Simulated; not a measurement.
**SiH₄ (singlet): wB97M-V, B2PLYP, RKS PBE0 over a scan of the distance H1–H2 along a hydrogen transfer, cc-pVTZ**

How well do these functionals follow the top wave-function level for SiH₄ (singlet) over a scan of the distance H1–H2 along a hydrogen transfer?

Method: cc-pVTZ, all electrons in the functionals, frozen cores in the correlation of double hybrids and RPA; program: unnamed code, Gaussian basis.

Plan: wB97M-V, B2PLYP, RKS PBE0, at 0.693 Å; 0.745 Å; 0.792 Å; 0.840 Å; 0.887 Å; 0.934 Å; 0.981 Å; 1.029 Å; 1.076 Å.

4 further runs of the same task are left out: 4 that didn't finish.

## Step 1: The geometry

The geometry derives from fragments relaxed apart (PBE0/def2-TZVP) and kept rigid, so it is no stationary point. A hydrogen atom is moved between rigid fragments.

5 atoms, charge 0, spin multiplicity 1.

Atoms are counted from 1 here; the program's logs count them from 0.

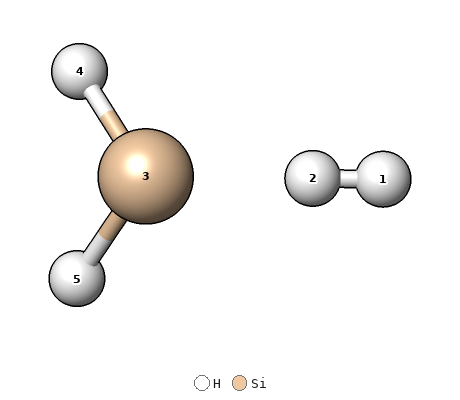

The structure; hydrogen white, silicon light orange; atoms are numbered from 1 in the order of the file.

No dispersion term is added; wB97M-V holds VV10 nonlocal correlation.

The geometry shown and the zero of energy belong to the point 0.745 Å. The yardstick, UCCSD(T), and other wave-function levels (R restricted, U unrestricted, valence and pair active spaces) come from earlier runs.

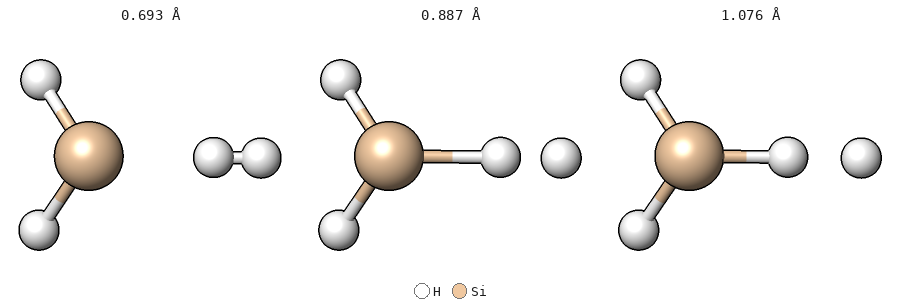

Three points of the scan; sticks are drawn by distance.

## Step 2: wB97M-V, 0.693 Å

in.yaml

```yaml
crystal:
  periodic: [false, false, false]
  atoms:
    - {symbol: H, position_ang: [-2.418253, 0.054876, 0.000000]}
    - {symbol: H, position_ang: [-1.725253, 0.054876, 0.000000]}
    - {symbol: Si, position_ang: [0.097747, 0.054876, 0.000000]}
    - {symbol: H, position_ang: [0.709927, -0.819409, 1.090012]}
    - {symbol: H, position_ang: [0.709927, -0.819409, -1.090012]}
basis:
  gaussian: {orbitals: cc-pVTZ}
magnetization: {spin_polarized: true, initial_magnetization: 0}
hamiltonian: {xc: {name: wB97M-V}}
output: {orbitals: {seedname: orbitals}}
```

Launch:

```sh
dft run in.yaml --threads 1 --pin off --events-out ev --progress --plain --max-ram 2393MiB
```

What it wrote, cut to the lines that bear on the results:

```text
Functional definition: wB97M-V
  name "wB97M-V"
  cite "Mardirossian & Head-Gordon, J. Chem. Phys. 144, 214110 (2016) doi:10.1063/1.4952647"
  cite "Becke, J. Chem. Phys. 107, 8554 (1997) doi:10.1063/1.475007"
  cite "Vydrov & Van Voorhis, J. Chem. Phys. 133, 244103 (2010) doi:10.1063/1.3521275"
  # Of w^i u^j: cxij and so on, Table III.
[...]
  gx(w, u) = 1 - cx + cx01*u + cx10*w
  gss(w, u) = css00 + css04*u^4 + css10*w + css20*w^2 + css43*w^4*u^3
  gos(w, u) = cos00 + cos10*w + (cos20 + cos21*u)*w^2 + (cos60 + cos61*u)*w^6
[...]
      + integral(e_c_pw_mod_opposite_spin*gos(b97_w_opposite, b97_u_opposite)) + vv10(b, c)
524 factors; their error is unknown
136 factors; integrals over basis functions are off by at most 2.1e-5 eV
[...]
mean field -7938.37321877 eV, -291.7298349673 hartree, gradient 2.0e-5 eV, S^2 0.000000; 1 other end points of the search recorded, 0 dependent functions left out
reference -7938.37325742 eV, -291.7298363875 hartree; 9, 9 occupied and 81, 81 virtual orbitals, 524 factors
Total energy: -7938.37325742 eV, -291.7298363875 hartree
```

It took 12 s on 1 thread of Arm Neoverse N1, shared host.

From the report: ⟨S²⟩ of the determinant 0.000 (pure singlet: 0.00).

## Step 3: wB97M-V, 0.745 Å

in.yaml

```yaml
crystal:
  periodic: [false, false, false]
  atoms:
    - {symbol: H, position_ang: [-2.419885, 0.054876, 0.000000]}
    - {symbol: H, position_ang: [-1.674885, 0.054876, 0.000000]}
    - {symbol: Si, position_ang: [0.096115, 0.054876, 0.000000]}
    - {symbol: H, position_ang: [0.708296, -0.819409, 1.090012]}
    - {symbol: H, position_ang: [0.708296, -0.819409, -1.090012]}
basis:
  gaussian: {orbitals: cc-pVTZ}
magnetization: {spin_polarized: true, initial_magnetization: 0}
hamiltonian: {xc: {name: wB97M-V}}
output: {orbitals: {seedname: orbitals}}
```

Same command.

What it wrote, cut to the lines that bear on the results:

```text
Functional definition: wB97M-V
  name "wB97M-V"
  cite "Mardirossian & Head-Gordon, J. Chem. Phys. 144, 214110 (2016) doi:10.1063/1.4952647"
  cite "Becke, J. Chem. Phys. 107, 8554 (1997) doi:10.1063/1.475007"
  cite "Vydrov & Van Voorhis, J. Chem. Phys. 133, 244103 (2010) doi:10.1063/1.3521275"
  # Of w^i u^j: cxij and so on, Table III.
[...]
  gx(w, u) = 1 - cx + cx01*u + cx10*w
[...]
      + integral(e_c_pw_mod_opposite_spin*gos(b97_w_opposite, b97_u_opposite)) + vv10(b, c)
524 factors; their error is unknown
136 factors; integrals over basis functions are off by at most 2.6e-5 eV
[...]
mean field -7938.39429112 eV, -291.7306093618 hartree, gradient 2.4e-5 eV, S^2 0.000000; 1 other end points of the search recorded, 0 dependent functions left out
reference -7938.39432983 eV, -291.7306107844 hartree; 9, 9 occupied and 81, 81 virtual orbitals, 524 factors
Total energy: -7938.39432983 eV, -291.7306107844 hartree
```

Wall time 14 s (1 thread of Arm Neoverse N1, shared host).

From the report: ⟨S²⟩ of the determinant 0.000 (pure singlet: 0.00).

## Step 4: wB97M-V, 0.792 Å

in.yaml

```yaml
crystal:
  periodic: [false, false, false]
  atoms:
    - {symbol: H, position_ang: [-2.421360, 0.054876, 0.000000]}
    - {symbol: H, position_ang: [-1.629360, 0.054876, 0.000000]}
    - {symbol: Si, position_ang: [0.094640, 0.054876, 0.000000]}
    - {symbol: H, position_ang: [0.706821, -0.819409, 1.090012]}
    - {symbol: H, position_ang: [0.706820, -0.819409, -1.090012]}
basis:
  gaussian: {orbitals: cc-pVTZ}
magnetization: {spin_polarized: true, initial_magnetization: 0}
hamiltonian: {xc: {name: wB97M-V}}
output: {forces: true, orbitals: {seedname: orbitals}}
```

The command is unchanged.

What it wrote, cut to the lines that bear on the results:

```text
Functional definition: wB97M-V
  name "wB97M-V"
  cite "Mardirossian & Head-Gordon, J. Chem. Phys. 144, 214110 (2016) doi:10.1063/1.4952647"
  cite "Becke, J. Chem. Phys. 107, 8554 (1997) doi:10.1063/1.475007"
  cite "Vydrov & Van Voorhis, J. Chem. Phys. 133, 244103 (2010) doi:10.1063/1.3521275"
  # Of w^i u^j: cxij and so on, Table III.
[...]
  gx(w, u) = 1 - cx + cx01*u + cx10*w
[...]
Atom 1 at    -1.629360     0.054876     0.000000 Å, force    -1.971579     0.234273    -0.000000 eV/Å
Atom 2 at     0.094640     0.054876     0.000000 Å, force     2.712309     0.666368    -0.000000 eV/Å
Atom 3 at     0.706821    -0.819409     1.090012 Å, force    -0.466488    -0.167259     0.001774 eV/Å
Atom 4 at     0.706820    -0.819409    -1.090012 Å, force    -0.466488    -0.167259    -0.001774 eV/Å
Dipole moment:    -0.195519    -0.003355    -0.000000 e Å
```

Run time: 23 s. Hardware: 1 thread of Arm Neoverse N1, shared host.

From the report: ⟨S²⟩ of the determinant 0.000 (pure singlet: 0.00).

From 0.745 Å: +1.4 kcal/mol.

## Step 5: wB97M-V, 0.840 Å

in.yaml

```yaml
crystal:
  periodic: [false, false, false]
  atoms:
    - {symbol: H, position_ang: [-2.422866, 0.054876, 0.000000]}
    - {symbol: H, position_ang: [-1.582866, 0.054876, 0.000000]}
    - {symbol: Si, position_ang: [0.093134, 0.054876, 0.000000]}
    - {symbol: H, position_ang: [0.705314, -0.819409, 1.090012]}
    - {symbol: H, position_ang: [0.705314, -0.819409, -1.090012]}
basis:
  gaussian: {orbitals: cc-pVTZ}
magnetization: {spin_polarized: true, initial_magnetization: 0}
hamiltonian: {xc: {name: wB97M-V}}
output: {orbitals: {seedname: orbitals}}
```

The command is unchanged.

What it wrote, cut to the lines that bear on the results:

```text
Functional definition: wB97M-V
  name "wB97M-V"
  cite "Mardirossian & Head-Gordon, J. Chem. Phys. 144, 214110 (2016) doi:10.1063/1.4952647"
  cite "Becke, J. Chem. Phys. 107, 8554 (1997) doi:10.1063/1.475007"
  cite "Vydrov & Van Voorhis, J. Chem. Phys. 133, 244103 (2010) doi:10.1063/1.3521275"
  # Of w^i u^j: cxij and so on, Table III.
[...]
  gx(w, u) = 1 - cx + cx01*u + cx10*w
[...]
      + integral(e_c_pw_mod_opposite_spin*gos(b97_w_opposite, b97_u_opposite)) + vv10(b, c)
524 factors; their error is unknown
136 factors; integrals over basis functions are off by at most 1.5e-5 eV
[...]
mean field -7938.21170385 eV, -291.7238994033 hartree, gradient 2.7e-5 eV, S^2 0.000000; 1 other end points of the search recorded, 0 dependent functions left out
reference -7938.21174265 eV, -291.7239008290 hartree; 9, 9 occupied and 81, 81 virtual orbitals, 524 factors
Total energy: -7938.21174265 eV, -291.7239008290 hartree
```

Run time: 22 s. Hardware: 1 thread of Arm Neoverse N1, shared host.

From the report: ⟨S²⟩ of the determinant 0.000 (pure singlet: 0.00).

From 0.745 Å: +4.2 kcal/mol.

## Step 6: wB97M-V, 0.887 Å

in.yaml

```yaml
crystal:
  periodic: [false, false, false]
  atoms:
    - {symbol: H, position_ang: [-2.424341, 0.054876, 0.000000]}
    - {symbol: H, position_ang: [-1.537341, 0.054876, 0.000000]}
    - {symbol: Si, position_ang: [0.091659, 0.054876, 0.000000]}
    - {symbol: H, position_ang: [0.703839, -0.819409, 1.090012]}
    - {symbol: H, position_ang: [0.703839, -0.819409, -1.090012]}
basis:
  gaussian: {orbitals: cc-pVTZ}
magnetization: {spin_polarized: true, initial_magnetization: 0}
hamiltonian: {xc: {name: wB97M-V}}
output: {forces: true, orbitals: {seedname: orbitals}}
```

The command is unchanged.

What it wrote, cut to the lines that bear on the results:

```text
Functional definition: wB97M-V
  name "wB97M-V"
  cite "Mardirossian & Head-Gordon, J. Chem. Phys. 144, 214110 (2016) doi:10.1063/1.4952647"
  cite "Becke, J. Chem. Phys. 107, 8554 (1997) doi:10.1063/1.475007"
  cite "Vydrov & Van Voorhis, J. Chem. Phys. 133, 244103 (2010) doi:10.1063/1.3521275"
  # Of w^i u^j: cxij and so on, Table III.
[...]
  gx(w, u) = 1 - cx + cx01*u + cx10*w
[...]
Atom 1 at    -1.537341     0.054876     0.000000 Å, force    -3.749142     0.403933     0.000000 eV/Å
Atom 2 at     0.091659     0.054876     0.000000 Å, force     3.122817     0.466252    -0.000000 eV/Å
Atom 3 at     0.703839    -0.819409     1.090012 Å, force    -0.496342    -0.106050     0.003716 eV/Å
Atom 4 at     0.703839    -0.819409    -1.090012 Å, force    -0.496342    -0.106050    -0.003716 eV/Å
Dipole moment:    -0.172008     0.013840    -0.000000 e Å
```

Run time: 24 s. Hardware: 1 thread of Arm Neoverse N1, shared host.

From the report: ⟨S²⟩ of the determinant 0.000 (pure singlet: 0.00).

From 0.745 Å: +7.9 kcal/mol.

## Step 7: wB97M-V, 0.934 Å

in.yaml

```yaml
crystal:
  periodic: [false, false, false]
  atoms:
    - {symbol: H, position_ang: [-2.425816, 0.054876, 0.000000]}
    - {symbol: H, position_ang: [-1.491816, 0.054876, 0.000000]}
    - {symbol: Si, position_ang: [0.090184, 0.054876, 0.000000]}
    - {symbol: H, position_ang: [0.702364, -0.819409, 1.090012]}
    - {symbol: H, position_ang: [0.702364, -0.819409, -1.090012]}
basis:
  gaussian: {orbitals: cc-pVTZ}
magnetization: {spin_polarized: true, initial_magnetization: 0}
hamiltonian: {xc: {name: wB97M-V}}
output: {orbitals: {seedname: orbitals}}
```

The command is unchanged.

What it wrote, cut to the lines that bear on the results:

```text
Functional definition: wB97M-V
  name "wB97M-V"
  cite "Mardirossian & Head-Gordon, J. Chem. Phys. 144, 214110 (2016) doi:10.1063/1.4952647"
  cite "Becke, J. Chem. Phys. 107, 8554 (1997) doi:10.1063/1.475007"
  cite "Vydrov & Van Voorhis, J. Chem. Phys. 133, 244103 (2010) doi:10.1063/1.3521275"
  # Of w^i u^j: cxij and so on, Table III.
[...]
  gx(w, u) = 1 - cx + cx01*u + cx10*w
[...]
      + integral(e_c_pw_mod_opposite_spin*gos(b97_w_opposite, b97_u_opposite)) + vv10(b, c)
524 factors; their error is unknown
136 factors; integrals over basis functions are off by at most 2.2e-5 eV
[...]
mean field -7937.86185157 eV, -291.7110425691 hartree, gradient 1.2e-5 eV, S^2 0.000000; 1 other end points of the search recorded, 0 dependent functions left out
reference -7937.86189041 eV, -291.7110439965 hartree; 9, 9 occupied and 81, 81 virtual orbitals, 524 factors
Total energy: -7937.86189041 eV, -291.7110439965 hartree
```

It took 23 s on 1 thread of Arm Neoverse N1, shared host.

From the report: ⟨S²⟩ of the determinant 0.000 (pure singlet: 0.00).

From 0.745 Å: +12.3 kcal/mol.

## Step 8: wB97M-V, 0.981 Å

in.yaml

```yaml
crystal:
  periodic: [false, false, false]
  atoms:
    - {symbol: H, position_ang: [-2.427291, 0.054876, 0.000000]}
    - {symbol: H, position_ang: [-1.446291, 0.054876, 0.000000]}
    - {symbol: Si, position_ang: [0.088709, 0.054876, 0.000000]}
    - {symbol: H, position_ang: [0.700889, -0.819409, 1.090012]}
    - {symbol: H, position_ang: [0.700889, -0.819409, -1.090012]}
basis:
  gaussian: {orbitals: cc-pVTZ}
magnetization: {spin_polarized: true, initial_magnetization: 0}
hamiltonian: {xc: {name: wB97M-V}}
output: {orbitals: {seedname: orbitals}}
```

Launched as before.

What it wrote, cut to the lines that bear on the results:

```text
Functional definition: wB97M-V
  name "wB97M-V"
  cite "Mardirossian & Head-Gordon, J. Chem. Phys. 144, 214110 (2016) doi:10.1063/1.4952647"
  cite "Becke, J. Chem. Phys. 107, 8554 (1997) doi:10.1063/1.475007"
  cite "Vydrov & Van Voorhis, J. Chem. Phys. 133, 244103 (2010) doi:10.1063/1.3521275"
  # Of w^i u^j: cxij and so on, Table III.
[...]
  gx(w, u) = 1 - cx + cx01*u + cx10*w
[...]
      + integral(e_c_pw_mod_opposite_spin*gos(b97_w_opposite, b97_u_opposite)) + vv10(b, c)
524 factors; their error is unknown
136 factors; integrals over basis functions are off by at most 1.9e-5 eV
[...]
mean field -7937.64772155 eV, -291.7031734361 hartree, gradient 4.5e-6 eV, S^2 0.074557; 3 other end points of the search recorded, 0 dependent functions left out
reference -7937.64776036 eV, -291.7031748625 hartree; 9, 9 occupied and 81, 81 virtual orbitals, 524 factors
Total energy: -7937.64776036 eV, -291.7031748625 hartree
```

It took 37 s on 1 thread of Arm Neoverse N1, shared host.

From the report: ⟨S²⟩ of the determinant 0.075 (pure singlet: 0.00).

From 0.745 Å: +17.2 kcal/mol.

## Step 9: wB97M-V, 1.029 Å

in.yaml

```yaml
crystal:
  periodic: [false, false, false]
  atoms:
    - {symbol: H, position_ang: [-2.428798, 0.054876, 0.000000]}
    - {symbol: H, position_ang: [-1.399798, 0.054876, 0.000000]}
    - {symbol: Si, position_ang: [0.087202, 0.054876, 0.000000]}
    - {symbol: H, position_ang: [0.699383, -0.819409, 1.090012]}
    - {symbol: H, position_ang: [0.699383, -0.819409, -1.090012]}
basis:
  gaussian: {orbitals: cc-pVTZ}
magnetization: {spin_polarized: true, initial_magnetization: 0}
hamiltonian: {xc: {name: wB97M-V}}
output: {forces: true, orbitals: {seedname: orbitals}}
```

Launched as before.

What it wrote:

```text
Functional definition: wB97M-V
  name "wB97M-V"
  cite "Mardirossian & Head-Gordon, J. Chem. Phys. 144, 214110 (2016) doi:10.1063/1.4952647"
  cite "Becke, J. Chem. Phys. 107, 8554 (1997) doi:10.1063/1.475007"
  cite "Vydrov & Van Voorhis, J. Chem. Phys. 133, 244103 (2010) doi:10.1063/1.3521275"
  # Of w^i u^j: cxij and so on, Table III.
  parameter omega = 0.3/bohr
  parameter cx = 0.15
  parameter cx01 = 1.007
  parameter cx10 = 0.259
  parameter css00 = 0.443
  parameter css04 = -1.437
  parameter css10 = -4.535
  parameter css20 = -3.390
  parameter css43 = 4.278
  parameter cos00 = 1.000
  parameter cos10 = 1.358
  parameter cos20 = 2.924
  parameter cos21 = -8.812
  parameter cos60 = -1.390
  parameter cos61 = 9.142
  parameter b = 6.0
  parameter c = 0.01
  gx(w, u) = 1 - cx + cx01*u + cx10*w
  gss(w, u) = css00 + css04*u^4 + css10*w + css20*w^2 + css43*w^4*u^3
  gos(w, u) = cos00 + cos10*w + (cos20 + cos21*u)*w^2 + (cos60 + cos61*u)*w^6
  exchange = spin_sum(e_x_unif_sr(omega)*gx(b97_w, b97_u_x)) + cx*exact_x_sr(omega) + exact_x_lr(omega)
  correlation = spin_sum(e_c_pw_mod_same_spin*gss(b97_w, b97_u_same))
      + integral(e_c_pw_mod_opposite_spin*gos(b97_w_opposite, b97_u_opposite)) + vv10(b, c)
524 factors; their error is unknown
136 factors; integrals over basis functions are off by at most 2.5e-5 eV
mean field evaluation 1: about -7937.1363 eV, gradient 5.2e0 eV
mean field evaluation 2: about -7937.3638 eV, gradient 1.5e0 eV
mean field evaluation 4: about -7937.3880 eV, gradient 1.3e-1 eV
mean field evaluation 8: about -7937.4022 eV, gradient 2.1e-2 eV
mean field evaluation 16: about -7937.4022 eV, gradient 1.2e-5 eV
mean field evaluation 32: about -7936.2411 eV, gradient 4.7e0 eV
mean field -7937.43298506 eV, -291.6952820157 hartree, gradient 2.6e-5 eV, S^2 0.301317; 3 other end points of the search recorded, 0 dependent functions left out
the calculation of the forces begins
reference -7937.43302377 eV, -291.6952834380 hartree; 9, 9 occupied and 81, 81 virtual orbitals, 524 factors
Total energy: -7937.43302377 eV, -291.6952834380 hartree
Atom 0 at    -2.428798     0.054876     0.000000 Å, force     1.451696    -0.638098     0.000000 eV/Å
Atom 1 at    -1.399798     0.054876     0.000000 Å, force    -4.355692     0.607390    -0.000000 eV/Å
Atom 2 at     0.087202     0.054876     0.000000 Å, force     3.944305    -0.307860    -0.000000 eV/Å
Atom 3 at     0.699383    -0.819409     1.090012 Å, force    -0.520154     0.169284     0.034326 eV/Å
Atom 4 at     0.699383    -0.819409    -1.090012 Å, force    -0.520154     0.169284    -0.034326 eV/Å
Dipole moment:    -0.082202     0.064330     0.000000 e Å
```

Wall time 35 s (1 thread of Arm Neoverse N1, shared host).

From the report: ⟨S²⟩ of the determinant 0.301 (pure singlet: 0.00).

From 0.745 Å: +22.2 kcal/mol.

(Part 1 of 3 ends here.)
